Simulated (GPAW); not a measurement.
## MgV2O6 (C2/m): the O K absorption edge

How does the O K edge of MgV2O6 (C2/m) move when the bonds are compressed or stretched?

Calculated with GPAW 26.7.0; X-ray absorption from dipole matrix elements to empty bands, plane-wave PAW LDA.

## 1. Set-up

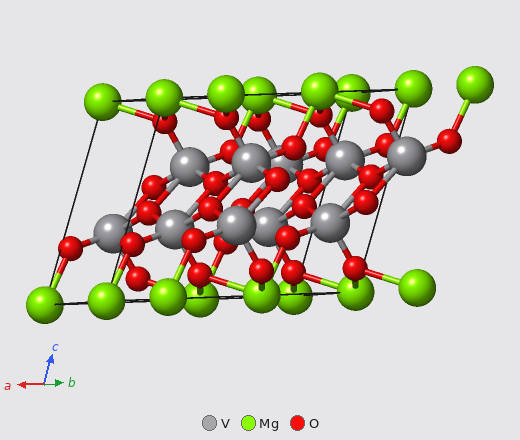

The starting structure, seen from a free direction (vanadium grey, magnesium green, oxygen red). 1×2×1 cells are drawn. This picture shows the conventional cell, with its axes. Some periodic images of atoms are drawn too.

As a file:

```cif
data_structure
_symmetry_space_group_name_H-M 'C2/m'
_symmetry_Int_Tables_number 12
_cell_length_a 9.2790
_cell_length_b 3.5020
_cell_length_c 6.7310
_cell_angle_alpha 90.000
_cell_angle_beta 111.770
_cell_angle_gamma 90.000
_cell_volume 203.12
loop_
_atom_site_label
_atom_site_type_symbol
_atom_site_symmetry_multiplicity
_atom_site_Wyckoff_symbol
_atom_site_fract_x
_atom_site_fract_y
_atom_site_fract_z
_atom_site_occupancy
V1 V 4 i 0.69486 0.50000 0.65640 1
Mg1 Mg 2 a 0.00000 0.00000 0.00000 1
O1 O 4 i 0.84830 0.50000 0.88670 1
O2 O 4 i 0.80700 0.50000 0.43480 1
O3 O 4 i 0.53930 0.50000 0.72360 1
```

## 2. The field without a hole

The ground state comes first: it tells whether the system has a gap, which decides how the excited electron is treated.

The input, scf.py:

```python
import numpy as np
from ase import Atoms
from ase.parallel import parprint, paropen
from gpaw import GPAW, PW, FermiDirac, Mixer, MixerDif, setup_paths
from gpaw.test import gen
setup_paths.insert(0, '.')
gen('O', name='nch1s', xcname='LDA', corehole=(1, 0, 0), write_xml=True)
from gpaw.mpi import world
world.barrier()

atoms = Atoms('V2MgO6',
    cell=[[4.6395, -1.751, 0],
     [4.6395, 1.751, 0],
     [-2.49640426, 0, 6.25094607]],
    scaled_positions=[[0.19486, 0.19486, 0.6564],
     [0.80514, 0.80514, 0.3436],
     [0, 0, 0],
     [0.3483, 0.3483, 0.8867],
     [0.6517, 0.6517, 0.1133],
     [0.307, 0.307, 0.4348],
     [0.693, 0.693, 0.5652],
     [0.0393, 0.0393, 0.7236],
     [0.9607, 0.9607, 0.2764]],
    magmoms=[2.0, 2.0, 0.0, 0.0, 0.0, 0.0, 0.0, 0.0, 0.0],
    pbc=True)
atoms.calc = calc = GPAW(legacy_gpaw=True, mode=PW(500, force_complex_dtype=True), xc='LDA', setups={3: 'nch1s'},
    kpts={'size': (6, 6, 4), 'gamma': True}, occupations=FermiDirac(0.05),
    charge=0, mixer=MixerDif(0.05, 8, 50), maxiter=150,
    convergence={'density': 0.0001, 'eigenstates': 1e-6}, txt='scf.txt')
energy = atoms.get_potential_energy() + calc.get_reference_energy()
ef = calc.get_fermi_level()
out = dict(energy=energy, fermi=ef, forces=atoms.get_forces().tolist(), magmoms=atoms.get_magnetic_moments().tolist())
parprint(f'all-electron energy {energy:.4f} eV, Fermi level {ef:.4f} eV')
ev = np.array([[calc.get_eigenvalues(k, s) for k in range(len(calc.get_ibz_k_points()))] for s in range(calc.get_number_of_spins())])
out['homo'], out['lumo'], out['counts'] = ev[ev < ef].max(), ev[ev > ef].min(), sorted(set((ev < ef).sum((0, 2)).tolist()))
out['filled'] = (ev[:, 0] < ef).sum(1).tolist()
import json
with paropen('out.json', 'w') as f:
    json.dump(out, f)
```

Launch:

```console
$ OMP_NUM_THREADS=1 mpirun -n 4 gpaw python scf.py
```

Numbers of over 12 decimals in the logs are rounded to 6 here.

What it wrote:

```text
Input parameters:
  convergence: {density: 0.0001,
                eigenstates: 1e-06}
  kpts: {gamma: True,
         size: (6, 6, 4)}
  maxiter: 150
  mixer: {backend: pulay,
          beta: 0.05,
          method: difference,
          nmaxold: 8,
          weight: 50}
  mode: {ecut: 500.0,
         force_complex_dtype: True,
         name: pw}
  occupations: {fixmagmom: False,
                name: fermi-dirac,
                width: 0.05}
  setups: {3: nch1s}

Initialize ...

[... PAW data sets ...]

Reference energy: -69129.882096  # eV

Spin-polarized calculation.
Initial magnetic moment: 4.000000

[... convergence settings ...]
Symmetries present (total): 2
  [... symmetry matrices ...]

144 k-points: 6 x 6 x 4 Monkhorst-Pack grid + [1/12,1/12,1/8]
47 k-points in the irreducible part of the Brillouin zone
       k-points in crystal coordinates                weights
   0:     0.00000000    0.00000000    0.00000000          1/144
   1:     0.00000000    0.00000000    0.25000000          2/144
   2:     0.00000000    0.00000000    0.50000000          1/144
   3:     0.16666667   -0.16666667    0.00000000          2/144
   4:     0.16666667   -0.16666667    0.25000000          4/144
   5:     0.16666667   -0.16666667    0.50000000          2/144
   6:     0.16666667    0.00000000   -0.25000000          4/144
   7:     0.16666667    0.00000000    0.00000000          4/144
   8:     0.16666667    0.00000000    0.25000000          4/144
   9:     0.16666667    0.00000000    0.50000000          4/144
          ...
  46:     0.50000000    0.50000000    0.50000000          1/144

Wave functions: Plane wave expansion
  Cutoff energy: 500.000 eV
  Number of coefficients (min, max): 2558, 2614
  Pulay-stress correction: 0.000000 eV/Ang^3 (de/decut=0.000000)
  Using FFTW library
  Wavefunction extrapolation:
    Improved wavefunction reuse through dual PAW basis

Occupation numbers: Fermi-Dirac:
  width: 0.0500  # eV

Eigensolver
   Davidson(niter=2)

Densities:
  Coarse grid: 27*27*35 grid
  Fine grid: 54*54*70 grid
  Total Charge: 0.000000

Density mixing:
  Method: difference
  Backend: pulay
  Linear mixing parameter: 0.05
  old densities: 8
  Width of damping distribution: 1.1
  Damping of long wavelength oscillations: 50

[... Hamiltonian set-up ...]
Number of atoms: 9
Number of atomic orbitals: 58
Number of bands in calculation: 50
Number of valence electrons: 72
Bands to converge: occupied

... initialized

Initializing position-dependent things.

Density initialized from atomic densities
Creating initial wave functions:
  50 bands from LCAO basis set

             O
       O   V
                       O
               O
                           V   O

           Mg            O

Atomic positions and initial magnetic moments

Positions:
   0 V      0.169466    0.000000    4.103121    ( 0.0000,  0.0000,  2.0000)
   1 V      6.613130    0.000000    2.147825    ( 0.0000,  0.0000,  2.0000)
   2 Mg     0.000000    0.000000    0.000000    ( 0.0000,  0.0000,  0.0000)
   3 O      1.018314    0.000000    5.542714    ( 0.0000,  0.0000,  0.0000)
   4 O      5.764282    0.000000    0.708232    ( 0.0000,  0.0000,  0.0000)
   5 O      1.763216    0.000000    2.717911    ( 0.0000,  0.0000,  0.0000)
   6 O      5.019379    0.000000    3.533035    ( 0.0000,  0.0000,  0.0000)
   7 O     -1.441733    0.000000    4.523185    ( 0.0000,  0.0000,  0.0000)
   8 O      8.224329    0.000000    1.727761    ( 0.0000,  0.0000,  0.0000)

Unit cell:
           periodic     x           y           z      points  spacing
  1. axis:    yes    4.639500   -1.751000    0.000000    27     0.1202
  2. axis:    yes    4.639500    1.751000    0.000000    27     0.1202
  3. axis:    yes   -2.496404    0.000000    6.250946    35     0.1786

  Lengths:   4.958927   4.958927   6.731000
  Angles:  110.303408 110.303408  41.354153

Effective grid spacing dv^(1/3) = 0.1585

iter:   1   -86.714738                   +4.0028
iter:   2   -83.370505   -0.84  -0.96    +1.2008
iter:   3   -78.454111   -0.39  -1.03    +0.0296
iter:   4   -77.825082   -1.83  -1.31    +0.0019
iter:   5   -77.672990   -1.48  -1.36    -0.0060
iter:   6   -76.922132   -1.20  -1.33    -0.0031
iter:   7   -76.842415   -2.44  -1.70    -0.0010
iter:   8   -76.758339   -1.85  -1.72    -0.0002
iter:   9   -76.721245   -2.10  -1.82    +0.0001
iter:  10   -76.622550   -2.83  -1.91    +0.0000
iter:  11   -76.541615   -2.08  -2.07    +0.0000
iter:  12   -76.529629   -3.52  -2.48    -0.0000
iter:  13   -76.528007c  -3.84  -2.64    -0.0000
iter:  14   -76.524512c  -3.67  -2.67    -0.0000
iter:  15   -76.523034c  -3.50  -2.89    -0.0000
iter:  16   -76.522806c  -5.44  -3.36    -0.0000
iter:  17   -76.522812c  -5.94  -3.73    -0.0000
iter:  18   -76.522788c  -5.72  -3.78    +0.0000
iter:  19   -76.522788c  -6.84c -4.39c   +0.0000

Converged after 19 iterations.

Dipole moment: (-0.000000, -0.000000, 0.000000) |e|*Ang

Total magnetic moment: (0.000000, 0.000000, 0.000000)
Local magnetic moments:
   0 V  ( 0.000000,  0.000000,  0.000000)
   1 V  ( 0.000000,  0.000000,  0.000000)
   2 Mg ( 0.000000,  0.000000, -0.000000)
   3 O  ( 0.000000,  0.000000, -0.000000)
   4 O  ( 0.000000,  0.000000, -0.000000)
   5 O  ( 0.000000,  0.000000,  0.000000)
   6 O  ( 0.000000,  0.000000,  0.000000)
   7 O  ( 0.000000,  0.000000,  0.000000)
   8 O  ( 0.000000,  0.000000,  0.000000)

Energy contributions relative to reference atoms: (reference = -69129.882096)

Kinetic:        +28.163336
Potential:      -39.790889
External:        +0.000000
XC:             -64.694496
Entropy (-ST):   -0.000000
Local:           -0.200738
SIC:             +0.000000
--------------------------
Free energy:    -76.522788
Extrapolated:   -76.522788

Spin contamination: 0.000000 electrons
Showing only first 2 kpts
                      Up                     Down
 Kpt  Band  Eigenvalues  Occupancy  Eigenvalues  Occupancy
  0    34      2.07702    1.00000      2.07702    1.00000
  0    35      2.08489    1.00000      2.08489    1.00000
  0    36      5.36086    0.00000      5.36086    0.00000
  0    37      5.41435    0.00000      5.41435    0.00000

  1    34      1.91912    1.00000      1.91912    1.00000
  1    35      2.19633    1.00000      2.19633    1.00000
  1    36      5.24041    0.00000      5.24041    0.00000
  1    37      5.54053    0.00000      5.54053    0.00000

Fermi level: 3.99485

Gap: 2.589 eV
Transition (v -> c):
  (s=0, k=35, n=35, [0.50, 0.00, 0.50]) -> (s=0, k=39, n=36, [0.50, 0.17, 0.50])
Direct/indirect transitions are different
Direct gap: 2.630 eV
Transition at: (s=0, k=35, n=35, [0.50, 0.00, 0.50])

Forces in eV/Ang:
  0 V    -0.22063    0.00000    0.54054
  1 V     0.22063    0.00000   -0.54054
  2 Mg    0.00000    0.00000   -0.00000
  3 O    -0.27667    0.00000   -0.68514
  4 O     0.27667    0.00000    0.68514
  5 O    -0.12395    0.00000   -0.15430
  6 O     0.12395    0.00000    0.15430
  7 O     0.71448    0.00000   -0.22251
  8 O    -0.71448    0.00000    0.22251
Scalar-relativistic atomic LDA calculation for O (Oxygen, Z=8)
Core hole in 1s state (1s occupation: 2.0)
300 radial gridpoints.
|------------------------------------------------|
|------------------------------------------------|
[... the atom generator's iteration count ...]

Energy contributions:
-------------------------
Kinetic:      +74.266897
XC:            -7.772280
Potential:   -141.018865
-------------------------
Total:        -74.524248

state      eigenvalue         ekin         rmax
-----------------------------------------------
1s^2.0 :   -18.772897    28.821965        0.130
2s^2.0 :    -0.872866     3.204810        0.874
2p^4.0 :    -0.337925     2.553337        0.813
-----------------------------------------------
(units: Bohr and Hartree)

Generating PAW setup
Kinetic energy of the core from tauc = 57.689706
Cutoffs:
rc(s)=1.300
rc(p)=1.130
rc(d)=1.170
rc(vbar)=1.300
rc(comp)=1.260
rc(nct)=1.300

Kinetic energy of the core states: 57.643930
Charge: 0.0
Core electrons: 2.0
Valence electrons: 6.0
Pseudo-core charge: 0.000776
Shape function alpha=6.299
Pseudo-electron charge 5.666261
state    eigenvalue         norm
--------------------------------
2s(2) :    -0.872866     1.079797
*s    :     0.127134
2p(4) :    -0.337925     0.876472
*p    :     0.662075
*d    :     0.000000
--------------------------------

Diagonalizing with gridspacing h=0.050

state   all-electron     PAW
-------------------------------
2s:      -0.872866    -0.873954
2p:      -0.337925    -0.341740
*d:                    0.050276
*f:                    0.077289
-------------------------------
all-electron energy -69206.4049 eV, Fermi level 3.9949 eV
```

It took 2.3 min on 4 MPI ranks of Arm Neoverse V1, shared host; peak memory 0.38 GiB; 9.3 min of CPU time.

The mesh shows a gap of 2.59 eV, so the hole is first treated in a charged cell, without the excited electron.

## 3. Supercell without a hole, the energy reference

The photon energy needs a difference of total energies, so the cell and mesh of the coming hole run are first run without a hole.

The input, scf.py:

```python
import numpy as np
from ase import Atoms
from ase.parallel import parprint, paropen
from gpaw import GPAW, PW, FermiDirac, Mixer, MixerDif, setup_paths
from gpaw.test import gen
setup_paths.insert(0, '.')
gen('O', name='nch1s', xcname='LDA', corehole=(1, 0, 0), write_xml=True)
from gpaw.mpi import world
world.barrier()

atoms = Atoms('V4Mg2O12',
    cell=[[4.6395, -1.751, 0],
     [2.14309574, 1.751, 6.25094607],
     [0, -7.004, 0]],
    scaled_positions=[[0.73332, 0.6564, 0.23077],
     [0.73332, 0.6564, 0.73077],
     [0.26668, 0.3436, 0.76923],
     [0.26668, 0.3436, 0.26923],
     [0, 0, 0],
     [0, 0, 0.5],
     [0.8099, 0.8867, 0.2692],
     [0.8099, 0.8867, 0.7692],
     [0.1901, 0.1133, 0.7308],
     [0.1901, 0.1133, 0.2308],
     [0.1792, 0.4348, 0.0639],
     [0.1792, 0.4348, 0.5639],
     [0.8208, 0.5652, 0.9361],
     [0.8208, 0.5652, 0.4361],
     [0.355, 0.7236, 0.34215],
     [0.355, 0.7236, 0.84215],
     [0.645, 0.2764, 0.65785],
     [0.645, 0.2764, 0.15785]],
    magmoms=[2.0, 2.0, 2.0, 2.0, 0.0, 0.0, 0.0, 0.0, 0.0, 0.0, 0.0, 0.0, 0.0, 0.0, 0.0, 0.0, 0.0, 0.0],
    pbc=True)
atoms.calc = calc = GPAW(legacy_gpaw=True, mode=PW(500, force_complex_dtype=True), xc='LDA', setups={6: 'nch1s'},
    kpts={'size': (3, 2, 2), 'gamma': True}, occupations=FermiDirac(0.02),
    charge=0, mixer=MixerDif(0.05, 8, 50), maxiter=150,
    convergence={'density': 0.0001, 'eigenstates': 1e-6}, txt='scf.txt')
energy = atoms.get_potential_energy() + calc.get_reference_energy()
ef = calc.get_fermi_level()
out = dict(energy=energy, fermi=ef, forces=atoms.get_forces().tolist(), magmoms=atoms.get_magnetic_moments().tolist())
parprint(f'all-electron energy {energy:.4f} eV, Fermi level {ef:.4f} eV')
ev = np.array([[calc.get_eigenvalues(k, s) for k in range(len(calc.get_ibz_k_points()))] for s in range(calc.get_number_of_spins())])
out['homo'], out['lumo'], out['counts'] = ev[ev < ef].max(), ev[ev > ef].min(), sorted(set((ev < ef).sum((0, 2)).tolist()))
out['filled'] = (ev[:, 0] < ef).sum(1).tolist()
import json
with paropen('out.json', 'w') as f:
    json.dump(out, f)
```

What it wrote:

```text
Input parameters:
  convergence: {density: 0.0001,
                eigenstates: 1e-06}
  kpts: {gamma: True,
         size: (3, 2, 2)}
  maxiter: 150
  mixer: {backend: pulay,
          beta: 0.05,
          method: difference,
          nmaxold: 8,
          weight: 50}
  mode: {ecut: 500.0,
         force_complex_dtype: True,
         name: pw}
  occupations: {fixmagmom: False,
                name: fermi-dirac,
[...]
2s(2) :    -0.872866     1.079797
*s    :     0.127134
2p(4) :    -0.337925     0.876472
*p    :     0.662075
*d    :     0.000000
--------------------------------

Diagonalizing with gridspacing h=0.050

state   all-electron     PAW
-------------------------------
2s:      -0.872866    -0.873954
2p:      -0.337925    -0.341740
*d:                    0.050276
*f:                    0.077289
-------------------------------
all-electron energy -138412.8102 eV, Fermi level 3.6125 eV
[key lines of the parts left out:]
Converged after 30 iterations.
Dipole moment: (0.000000, 0.000000, -0.000000) |e|*Ang
Free energy:   -153.046021
Fermi level: 3.61248
```

It took 2.5 min on 4 MPI ranks; peak memory 0.47 GiB.

Reference energy: -138412.810 eV with the cores included.

(Continued in part 2 of 4.)

[Banner, clock and machine lines of the logs are left out without a mark of their own.]

[Logs are printed without paths, hosts, clocks, repeated set-up lines and the standing remarks that a program may print on its own settings, such as how far it seeks lower states.]

[Hosts, paths, dates, database ids (printed as entryN), source tags and the programs' standing remarks are cut or masked in the printed files.]

[Lists of maxima count a maximum above −3 eV only where it reaches 4 % of the highest in the window and stands out from its surroundings by 2 % of it (1.5 % where it reaches 55 %); shoulders and weaker maxima are passed over, and of the rest the first, up to two pre-edge ones and the few strongest are named.]
